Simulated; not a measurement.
Single-point calculation of Cd₂₄Te₂₃N (part 1 of 3)

Cd₂₄Te₂₃N (defect cell, 48 atoms in the cell), computed with DFT PBE, scalar-relativistic, plane waves, PAW, spin-polarised.

The structure derives from a Materials Project entry.

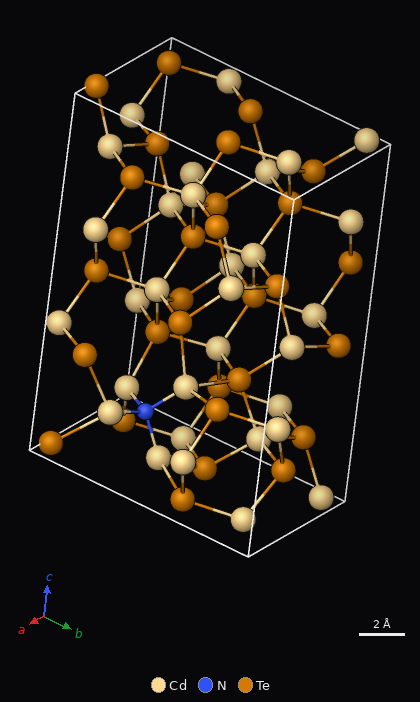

**Figure 1.** The structure (ball-and-stick view of the cell of the calculation, seen slightly off an axis). An atom can appear more than once, as a periodic image. Near neighbours in the periodic cell (some may lie outside the picture): Cd has 4 Te at 2.86 to 2.93 Å; Cd has 1 N at 2.22 to 2.23 Å and 3 Te at 2.97 to 3.04 Å; N has 4 Cd at 2.22 to 2.23 Å; Te has 4 Cd at 2.86 to 3.04 Å.

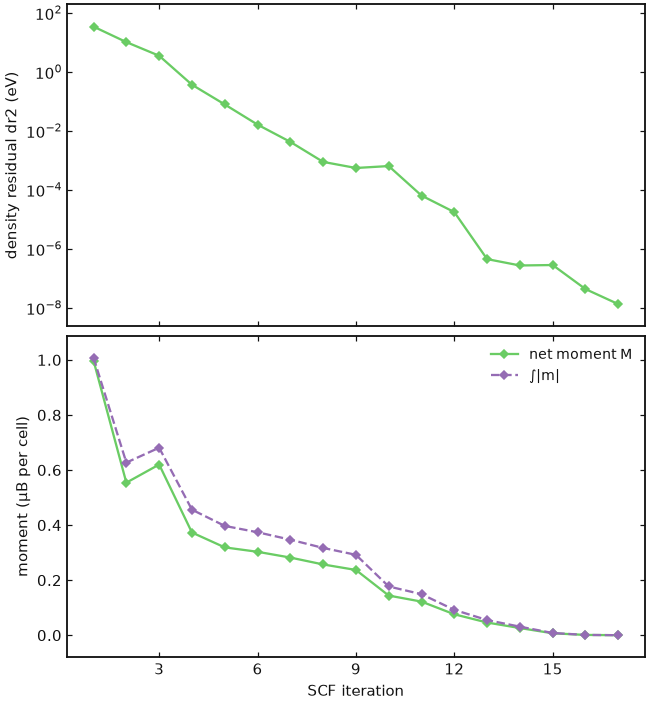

**Figure 2.** Convergence of the self-consistent field: density residual dr2 and magnetic moment against the SCF iteration. The residual falls almost steadily, with no more than small rises. The net moment goes from 1.0 to 0.0 μB per cell, and ∫|m| falls to zero.

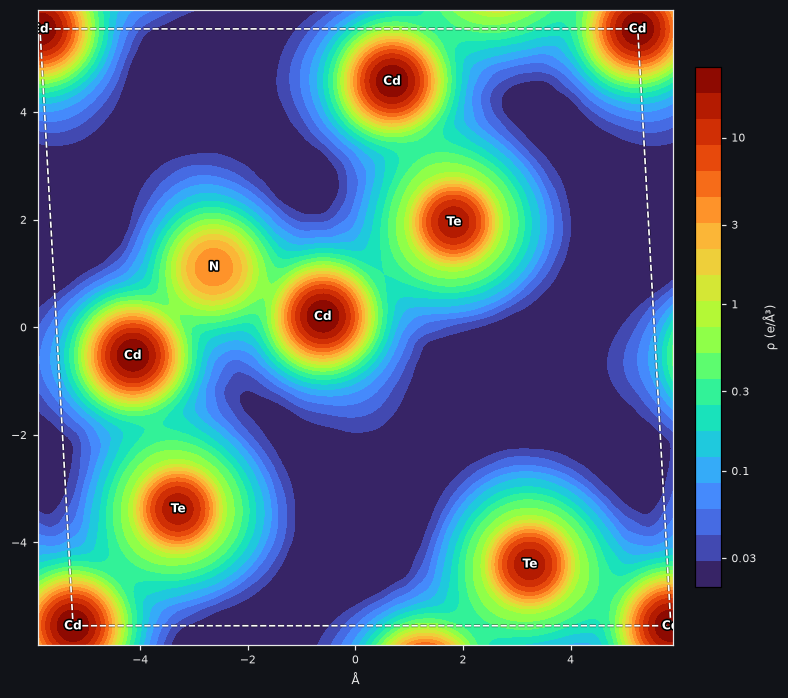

**Figure 3.** Valence pseudo-density on the (001) plane of the calculation cell. Cd–N (2.22 Å): ρ is about 0.53 e/Å³ halfway. Cd–Te (2.86 Å): the density is about 0.32 e/Å³ at the midpoint. Cd–Te (2.92 Å): ρ is about 0.29 e/Å³ halfway. Cd–Te (2.98 Å): ρ is about 0.27 e/Å³ halfway. Cd–Te (3.00 Å): the density is about 0.26 e/Å³ at the midpoint. Away from the nuclei the density in this plane falls to 0.003 e/Å³ at its lowest. The fields are those of the smooth PAW valence density.

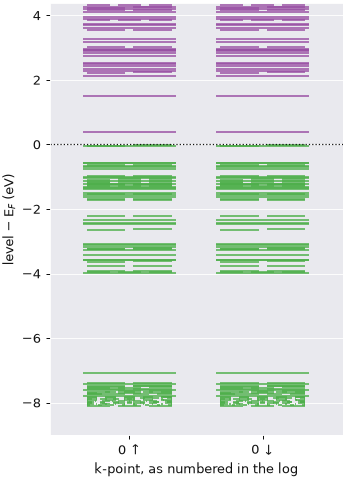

**Figure 4.** Kohn–Sham levels near the Fermi level (dotted) at the few k-points that the log prints; levels within 0.02 eV of each other stand side by side. The system is metallic on the full mesh.

These pictures come from the run below.

Input file:
```yaml
crystal:
  lattice:
    - [0.0, 8.0723, 7.636903]
    - [0.0, -8.0723, 7.636903]
    - [14.163246, 0.0, -7.636903]
  atoms:
    - { symbol: Cd, position: [0.4181081329, 0.755815534, 0.1666601633] }
    - { symbol: Cd, position: [0.865072766, 0.2744894259, 0.1671467725], spin: 0.2 }
    - { symbol: Cd, position: [0.7323326372, 0.534665017, 0.2951587332], spin: 0.2 }
    - { symbol: Cd, position: [0.248905203, 0.0925882171, 0.3305911772] }
    - { symbol: Cd, position: [0.077242325, 0.4126113542, 0.4976107933] }
    - { symbol: Cd, position: [0.5808248528, 0.9115686145, 0.4951588224] }
    - { symbol: Cd, position: [0.4182751224, 0.249502916, 0.6707298935] }
    - { symbol: Cd, position: [0.9141504838, 0.7452215745, 0.6623374145] }
    - { symbol: Cd, position: [0.746001809, 0.0816951536, 0.8356932873] }
    - { symbol: Cd, position: [0.252406487, 0.5829264513, 0.8380520083] }
    - { symbol: Cd, position: [0.0849447597, 0.9280164074, 0.0026751109] }
    - { symbol: Cd, position: [0.6033527475, 0.406727765, 0.0388677964], spin: 0.2 }
    - { symbol: Cd, position: [0.5434821729, 0.2090097975, 0.1670195942], spin: 0.2 }
    - { symbol: Cd, position: [0.0025197593, 0.6682319431, 0.1666554199] }
    - { symbol: Cd, position: [0.8349054301, 0.9944178996, 0.3297174149] }
    - { symbol: Cd, position: [0.3306498053, 0.4979516256, 0.3297031449] }
    - { symbol: Cd, position: [0.1629906084, 0.8289369957, 0.4949829407] }
    - { symbol: Cd, position: [0.6676924586, 0.3327881149, 0.4977565879] }
    - { symbol: Cd, position: [0.4999030061, 0.6637077045, 0.6667114352] }
    - { symbol: Cd, position: [-5.40327e-05, 0.1637097854, 0.6667952801] }
    - { symbol: Cd, position: [0.8346073692, 0.5006362771, 0.8383879387] }
    - { symbol: Cd, position: [0.3364982261, 1.0019602423, 0.8356908977] }
    - { symbol: Cd, position: [0.1675197844, 0.334663736, 0.0036951756] }
    - { symbol: Cd, position: [0.6717203631, 0.831603121, 0.003691167] }
    - { symbol: "N", position: [0.6869523612, 0.3567180753, 0.1667906625], spin: 0.2 }
    - { symbol: Te, position: [0.1877182899, 0.8587431366, 0.1667500935] }
    - { symbol: Te, position: [0.0126571963, 0.1909500245, 0.3262151865] }
    - { symbol: Te, position: [0.5248224603, 0.6801246977, 0.3273735723] }
    - { symbol: Te, position: [0.3520944457, 0.0226286445, 0.4977087462] }
    - { symbol: Te, position: [0.8475582998, 0.5199559954, 0.4891779334] }
    - { symbol: Te, position: [0.6861911746, 0.8543614855, 0.6658432149] }
    - { symbol: Te, position: [0.1871370778, 0.3551922704, 0.6676129021] }
    - { symbol: Te, position: [0.0210551938, 0.6914139402, 0.8357248821] }
    - { symbol: Te, position: [0.5249831694, 0.1976357293, 0.8441844565] }
    - { symbol: Te, position: [0.3640832765, 0.5193263033, 0.0059359538] }
    - { symbol: Te, position: [0.8530885213, 0.031300873, 0.0070264535] }
    - { symbol: Te, position: [0.0923719696, 0.4320882333, 0.166704226] }
    - { symbol: Te, position: [0.6042935408, 0.9513641819, 0.1666889528] }
    - { symbol: Te, position: [0.4446835881, 0.2717068572, 0.326621057] }
    - { symbol: Te, position: [0.9286683831, 0.7584102383, 0.3292214902] }
    - { symbol: Te, position: [0.7717904806, 0.1010600207, 0.4982295309] }
    - { symbol: Te, position: [0.270782444, 0.6009835848, 0.4987137081] }
    - { symbol: Te, position: [0.1069114878, 0.9342521373, 0.6661465852] }
    - { symbol: Te, position: [0.6074195511, 0.4347766386, 0.6672657854] }
    - { symbol: Te, position: [0.4402747277, 0.7698188749, 0.8352401345] }
    - { symbol: Te, position: [0.9385127346, 0.2687930662, 0.834706443] }
    - { symbol: Te, position: [0.7660269288, 0.5960706524, 0.0041639853] }
    - { symbol: Te, position: [0.2842817215, 0.1114161566, 0.0067570416] }
magnetization:
  spin_polarized: true
basis:
  ecutwfc: 420
  fft_grid_basis: typed
kpoints:
  mp_grid: { grid: [1, 1, 1] }
hamiltonian:
  xc: pbe
  pseudopotentials: { kind: paw }
scf:
  occupations: { method: gaussian, width: 0.05 }
output:
  forces: true
  stress: false
  eigenvalues: true
  bader: true
  write_density: true
  volumetric_format: npy
  populations: true
```

Launch command:
```bash
dft run input.yaml --threads 8 --pin off --max-ram 16384MiB --backend cpu --events-out ev --progress --plain --runs-dir out
```

What the program printed:
```
Engine: dft, aarch64-unknown-linux-gnu
Pseudopotentials: kind: paw
Pseudopotential: Cd, paw, valence charge 20, recommended cutoff 420 eV (normal), Cd.paw
Pseudopotential: N, paw, valence charge 5, recommended cutoff 420 eV (normal), N.paw
Pseudopotential: Te, paw, valence charge 16, recommended cutoff 420 eV (normal), Te.paw
Functional definition: PBE
  parameter kappa = 0.804
  parameter beta = 0.06672455060314922
  exchange = pbe_x(kappa = kappa, mu = beta*pi^2/3)
  correlation = pbe_c(beta = beta)
Crystal: 48 atoms, lattice volume = 1746.254 Å³
Basis set: ecut = 420 eV, 34125 PW (Γ), exchange–correlation on 150×150×216 points (8 copies of the dense FFT grid, shifted against one another)
Bands: 513, of which v1, the nominal top of the filled ones, is band 427 counted from 1 (426 counted from 0)
Symmetry: 1 space group operations
Space group: P1 (ITA 1), of the structure as read, at distance tolerance 1.2e-4 Å
Magnetic group: BNS 1.1 (UNI 1), of the structure as read, at distance tolerance 1.2e-4 Å
k-points: 1
Non-local potential: Cd, projectors of the file, l = 0: 3, l = 1: 2, l = 2: 2, l = 3: 1
Non-local potential: N, projectors of the file, l = 0: 2, l = 1: 2, l = 2: 1
Non-local potential: Te, projectors of the file, l = 0: 2, l = 1: 2, l = 2: 2, l = 3: 2
PAW form: soft (Blöchl's): semilocal exchange-correlation on the pseudo side does not see the compensation charge
PAW one-centre angular grid: Cd, 590 points (default); XC on 64 Gauss nodes
PAW one-centre angular grid: N, 110 points (default); XC on 64 Gauss nodes
PAW one-centre angular grid: Te, 590 points (default); XC on 64 Gauss nodes
Initial density: superposition of atomic densities (chi_scale 0.1, normalization cell, long waves kept (reshape's long-wave potential 0.37 eV rms))
Starting moments: Σ|m| = 1 μB on 5 of 48 sites
Initial wavefunctions: pseudopotential atomic-orbital guess
Functional: x = pbe(κ = 0.804, μ = 0.2195149727645171), c = pbe(β = 0.06672455060314922)
```

Timing: the run behind this (48 atoms in its input) took 1.7 min (wall time) on 8 threads of Arm Neoverse V1, with a peak memory of 4.5 GiB. The host was shared, so the time is rough. The program was a development build.
